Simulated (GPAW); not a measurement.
## AlAs (F-43m): refractive index against wavelength

The refractive index of AlAs (F-43m) below the direct gap (2.06 eV on the mesh) is read from one computed spectrum, n = √(Re ε).

Cell: a, b, c = 4.003, 4.003, 4.003 Å (primitive vectors), 2 atoms.

Method: GPAW 26.7.0, PBE, RPA, k-mesh 13×13×13, local fields up to 70 eV, Lorentzian half width 0.12 eV.

Launch of the response step: `OMP_NUM_THREADS=1 python df.py`. The run took 91 s, its band step included, on 1 thread of Arm Neoverse V2 (shared host).

| wavelength (nm) | photon energy E (eV) | n |
| --- | --- | --- |
| 3000 | 0.413 | 2.9356 |
| 2000 | 0.620 | 2.9508 |
| 1550 | 0.800 | 2.9697 |
| 1310 | 0.946 | 2.9891 |
| 1064 | 1.165 | 3.0262 |
| 850 | 1.459 | ? |

In the single-oscillator model n² − 1 = E₀E_d/(E₀² − E²), so 1/(n² − 1) = E₀/E_d − E²/(E₀E_d) is linear in E².

Working, on the rows shown:

| x = E² (eV²) | y = 1/(n² − 1) |
| --- | --- |
| 0.170801 | 0.131272 |
| 0.384302 | 0.129748 |
| 0.639837 | 0.127892 |
| 0.895757 | 0.126028 |
| 1.35784 | 0.122581 |

Means: x̄ = 0.68971, ȳ = 0.1275. Σ(x − x̄)(y − ȳ) = -0.006254, Σ(x − x̄)² = 0.8539. Slope = -0.006254 / 0.8539 = -0.007324; intercept = ȳ − slope · x̄ = 0.13256. Turned back into n, the line misses the rows shown by at most 0.00035.

Q: What does the fit predict for the withheld row, and how well does it do?

A: At x = 2.1276 the line gives y = 0.11697, that is 3.0901. The run gave 3.0942, so the extrapolation is off by 0.0041, 3 % of the range in the table.

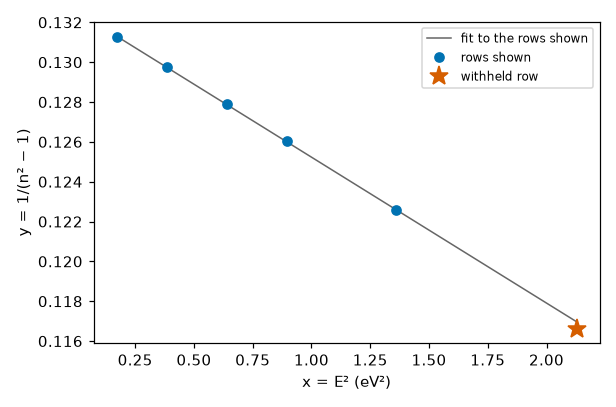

Refitted with all rows, the slope is -0.007483 and the intercept 0.13265. These give E₀ = √(intercept/−slope) = 4.21 eV and E_d = E₀/intercept = 31.7 eV; E₀ is 2.0 times the direct gap. The electronic limit at long wavelengths, without lattice vibrations, is n = √(1 + 1/intercept) = 2.922. Excitons are left out; PBE gaps are as a rule too small. The values come from a sum over the points of one k-mesh and carry its error, which grows as the direct gap shrinks. Spin-orbit coupling is left out.
